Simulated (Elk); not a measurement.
# SrCl2 (Fm-3m): optical spectra by all-electron TDDFT kernels and BSE, part 2 of 2

Aim: the absorption spectrum of SrCl2 (Fm-3m) from independent particles, RPA, two TDDFT kernels and the Bethe-Salpeter equation.

Elk 11.2.3 (patched build); PBE with a scissors shift, linear response and BSE, all-electron APW+lo. Known limits of the many-body steps: not at the basis limit; bindings not settled in the k mesh.

So far. Step 8 (Adiabatic LDA kernel): ε(0) = 2.59, tallest peak 5.04 at 9.96 eV. Step 10 (BSE): ε(0) = 1.90, tallest peak 6.88 at 7.35 eV; lowest state 6.613 eV.

## Step 11: BSE, triplet (no exchange term)

Level of this step: Bethe-Salpeter equation on PBE with a scissors shift, all-electron APW+lo (Elk).

elk.in

```
tasks
  185
  186
  187

xctype
  20

rgkmax
  8.5

gmaxvr
  18.0

lmaxapw
  10

lmaxo
  8

nxlo
  2

lorbcnd
  .true.

autolinengy
  .true.

tshift
  .false.

ngridk
  4 4 4

vkloff
  0.05 0.15 0.25

nempty
  10

swidth
  0.00551

scissor
  0.07522

gmaxrf
  2.5

wplot
  331 100 0
  0.0 0.6086

optcomp
  1 1
  2 2
  3 3

nvbse
  4

ncbse
  4

hxbse
  .false.

sppath
  './'

avec
  -0.0000000000 6.5920261268 6.5920261268
  6.5920261268 -0.0000000000 6.5920261268
  6.5920261268 6.5920261268 -0.0000000000

atoms
  2
  'Sr.in'
  1
  0.0000000000 0.0000000000 0.0000000000
  'Cl.in'
  2
  0.2500000000 0.2500000000 0.2500000000
  0.7500000000 0.7500000000 0.7500000000
```

On the command line:

```console
> OMP_NUM_THREADS=4 elk > log
```

Numbers of over 12 decimals in the logs are rounded to 6 here.

The program printed:

```text
┌─────────────────────────────────┐
│ Elk code version 11.2.3 started │
└─────────────────────────────────┘

Info(readinput): the functional depends on the density's gradient
 muffin-tin radial points multiplied by    2.00000
 (not where nrmtscf is given)

┌────────────────────┐
│ Current task : 185 │
└────────────────────┘

Info(writehmlbse): setting up BSE Hamiltonian matrix
Info(hmldbse): 1 of 64 k-points
Info(hmldbse): 2 of 64 k-points
[... further progress lines ...]

Info(writehmlbse): BSE Hamiltonian matrix written to HMLBSE.OUT

┌────────────────────┐
│ Current task : 186 │
└────────────────────┘
Info(writeevbse): diagonalising the BSE Hamiltonian matrix

Info(writeevbse):
 BSE eigenvectors and eigenvalues written to EVBSE.OUT
 BSE eigenvalues written to EIGVAL_BSE.OUT

┌────────────────────┐
│ Current task : 187 │
└────────────────────┘

Info(dielectric_bse):
 dielectric tensor written to EPSILON_BSE_ij.OUT
 for components
  i = 1, j = 1
  i = 2, j = 2
  i = 3, j = 3

┌──────────────────┐
│ Elk code stopped │
└──────────────────┘
```

It took 2 min on 4 threads of Arm Neoverse V1, shared host; peak memory 0.25 GiB.

The lowest triplet lies at 6.578 eV; without spin-orbit coupling triplets are dark, so no spectrum is read.

## Step 12: BSE, no direct term

elk.in, as its differences from that of step 11:

```diff
@@ -65,3 +65,3 @@
 
-hxbse
+hdbse
   .false.
```

On the command line:

```console
> OMP_NUM_THREADS=4 elk > log
```

The program printed:

```text
┌─────────────────────────────────┐
│ Elk code version 11.2.3 started │
└─────────────────────────────────┘

Info(readinput): the functional depends on the density's gradient
 muffin-tin radial points multiplied by    2.00000
 (not where nrmtscf is given)

┌────────────────────┐
│ Current task : 185 │
└────────────────────┘

Info(writehmlbse): setting up BSE Hamiltonian matrix
Info(hmlxbse): 1 of 64 k-points
Info(hmlxbse): 2 of 64 k-points
[... further progress lines ...]

Info(writehmlbse): BSE Hamiltonian matrix written to HMLBSE.OUT

┌────────────────────┐
│ Current task : 186 │
└────────────────────┘
Info(writeevbse): diagonalising the BSE Hamiltonian matrix

Info(writeevbse):
 BSE eigenvectors and eigenvalues written to EVBSE.OUT
 BSE eigenvalues written to EIGVAL_BSE.OUT

┌────────────────────┐
│ Current task : 187 │
└────────────────────┘

Info(dielectric_bse):
 dielectric tensor written to EPSILON_BSE_ij.OUT
 for components
  i = 1, j = 1
  i = 2, j = 2
  i = 3, j = 3

┌──────────────────┐
│ Elk code stopped │
└──────────────────┘
```

Elapsed: 31 s, on 4 threads; peak memory 0.27 GiB; 2.5 min of CPU time.

ε(0) = 1.71, tallest peak 6.05 at 10.01 eV; lowest state 7.614 eV.

## Step 13: BSE, fewer transitions

elk.in, as its differences from that of step 12:

```diff
@@ -60,9 +60,6 @@
 nvbse
-  4
+  3
 
 ncbse
-  4
-
-hdbse
-  .false.
+  3
```

On the command line:

```console
> OMP_NUM_THREADS=4 elk > log
```

The program printed:

```text
┌─────────────────────────────────┐
│ Elk code version 11.2.3 started │
└─────────────────────────────────┘

Info(readinput): the functional depends on the density's gradient
 muffin-tin radial points multiplied by    2.00000
 (not where nrmtscf is given)

┌────────────────────┐
│ Current task : 185 │
└────────────────────┘

Info(writehmlbse): setting up BSE Hamiltonian matrix
Info(hmlxbse): 1 of 64 k-points
Info(hmlxbse): 2 of 64 k-points
[... further progress lines ...]

Info(writehmlbse): BSE Hamiltonian matrix written to HMLBSE.OUT

┌────────────────────┐
│ Current task : 186 │
└────────────────────┘
Info(writeevbse): diagonalising the BSE Hamiltonian matrix

Info(writeevbse):
 BSE eigenvectors and eigenvalues written to EVBSE.OUT
 BSE eigenvalues written to EIGVAL_BSE.OUT

┌────────────────────┐
│ Current task : 187 │
└────────────────────┘

Info(dielectric_bse):
 dielectric tensor written to EPSILON_BSE_ij.OUT
 for components
  i = 1, j = 1
  i = 2, j = 2
  i = 3, j = 3

┌──────────────────┐
│ Elk code stopped │
└──────────────────┘
```

The job ended after 98 s (4 threads; peak memory 0.26 GiB; 7.1 min of CPU time).

ε(0) = 1.58, tallest peak 4.53 at 7.40 eV; lowest state 6.626 eV.

## Step 14: BSE, beyond Tamm-Dancoff

elk.in, as its differences from that of step 13:

```diff
@@ -60,6 +60,9 @@
 nvbse
-  3
+  4
 
 ncbse
-  3
+  4
+
+bsefull
+  .true.
```

On the command line:

```console
> OMP_NUM_THREADS=4 elk > log
```

The program printed:

```text
┌─────────────────────────────────┐
│ Elk code version 11.2.3 started │
└─────────────────────────────────┘

Info(readinput): the functional depends on the density's gradient
 muffin-tin radial points multiplied by    2.00000
 (not where nrmtscf is given)

┌────────────────────┐
│ Current task : 185 │
└────────────────────┘

Info(writehmlbse): setting up BSE Hamiltonian matrix
Info(hmlxbse): 1 of 64 k-points
Info(hmlxbse): 3 of 64 k-points
[... further progress lines ...]

Info(writehmlbse): BSE Hamiltonian matrix written to HMLBSE.OUT

┌────────────────────┐
│ Current task : 186 │
└────────────────────┘
Info(writeevbse): diagonalising the BSE Hamiltonian matrix

Info(writeevbse):
 BSE eigenvectors and eigenvalues written to EVBSE.OUT
 BSE eigenvalues written to EIGVAL_BSE.OUT

┌────────────────────┐
│ Current task : 187 │
└────────────────────┘

Info(dielectric_bse):
 dielectric tensor written to EPSILON_BSE_ij.OUT
 for components
  i = 1, j = 1
  i = 2, j = 2
  i = 3, j = 3

┌──────────────────┐
│ Elk code stopped │
└──────────────────┘
```

It took 4.8 min on 4 threads; peak memory 0.34 GiB; 18 min of CPU time.

ε(0) = 1.90, tallest peak 6.89 at 7.35 eV; lowest state 6.613 eV.

## Step 15: BSE, more valence bands than there are

elk.in, as its differences from that of step 14:

```diff
@@ -60,3 +60,3 @@
 nvbse
-  4
+  200
 
@@ -64,5 +64,2 @@
   4
-
-bsefull
-  .true.
```

On the command line:

```console
> OMP_NUM_THREADS=4 elk > log
```

The program printed:

```text
┌─────────────────────────────────┐
│ Elk code version 11.2.3 started │
└─────────────────────────────────┘

Info(readinput): the functional depends on the density's gradient
 muffin-tin radial points multiplied by    2.00000
 (not where nrmtscf is given)

┌────────────────────┐
│ Current task : 185 │
└────────────────────┘

Error(genidxbse): not enough valence states, reduce nvbse
```

The job ended after 0.78 s (4 threads; peak memory 0.17 GiB).

The run stopped with an error after 0.78 s.

The program's words: Error(genidxbse): not enough valence states, reduce nvbse

The fault put into this input: more valence bands than there are.

## Step 16: The spectra together

All on the shifted 4×4×4 mesh, broadened by 0.15 eV. Times are wall times on 4 threads of Arm Neoverse V1, shared host, good to a factor of about two. BSE times leave out the screening step.

| level | ε(0) | tallest peak (eV) | height | lowest state (eV) | binding (eV) | time |
| --- | --- | --- | --- | --- | --- | --- |
| independent particles | 2.82 | 9.91 | 6.64 | - | - | 3.3 s |
| RPA with local fields | 2.47 | 9.96 | 4.74 | - | - | 14 s |
| bootstrap kernel | 2.90 | 8.96 | 9.98 | - | - | 14 s |
| adiabatic LDA kernel | 2.59 | 9.96 | 5.04 | - | - | 18 s |
| BSE | 1.90 | 7.35 | 6.88 | 6.613 | 0.998 | 2.5 min |
| BSE, triplet (no exchange term) | - | - | - | 6.578 | 1.034 | 2 min |
| BSE, no direct term | 1.71 | 10.01 | 6.05 | 7.614 | -0.002 | 31 s |
| BSE, fewer transitions | 1.58 | 7.40 | 4.53 | 6.626 | 0.985 | 98 s |
| BSE, beyond Tamm-Dancoff | 1.90 | 7.35 | 6.89 | 6.613 | 0.998 | 4.8 min |

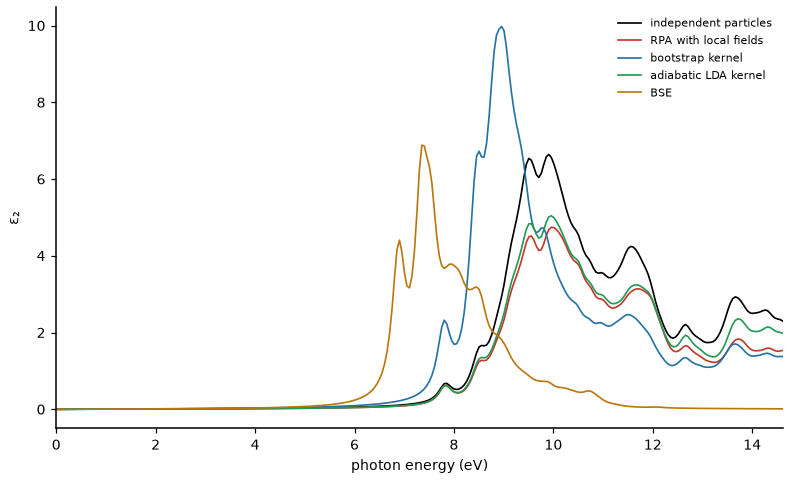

ε₂ at each level.

## Step 17: Results

```
PBE gap               : 5.35 eV
TB09 gap              : 7.56 eV (loop not fully converged; the shift rests on it)
lowest exciton, BSE   : 6.61 eV (not settled in the k mesh)
kernel nearest to BSE : bootstrap kernel
```

In words: Judged by the weight under ε₂ up to 1 eV above the direct gap, bootstrap kernel comes nearest to BSE (48 % of it); the others hold 14 % (independent particles), 11 % (adiabatic LDA kernel) and 11 % (RPA with local fields). BSE puts the lowest exciton at 6.61 eV, 1.00 eV under the least direct gap on this mesh; one mesh cell's Coulomb term is 0.94 eV, so the binding is not shown settled. Local fields lower ε(0) from 2.82 to 2.47. BSE gives 1.90 from its narrow window of bands, against 1.71 without the direct term. No kernel puts its tallest peak under the direct gap; smaller peaks under it are not judged by this test. The variant «triplet (no exchange term)» moves the lowest state by −0.035 eV. The variant «no direct term» moves the lowest state by +1.001 eV. The variant «fewer transitions» moves the lowest state by +0.013 eV. The variant «beyond Tamm-Dancoff» moves the lowest state by under 1 meV. The mesh is coarse, so peak shapes are jagged and only trends between levels carry over. The shifted mesh breaks the symmetry, so axes that should agree can differ.

[Paths, hosts, dates, memory and timing lines, banners, echoed tables and standing remarks are left out of the program output.]

[Logs are printed without paths, hosts, clocks, repeated set-up lines and the standing remarks that a program may print on its own settings, such as how far it seeks lower states.]

[Runs of the session that timed out or met a known fault of the program may be left out.]

[Hosts, paths, dates, database ids (printed as entryN), source tags and the programs' standing remarks are cut or masked in the printed files.]
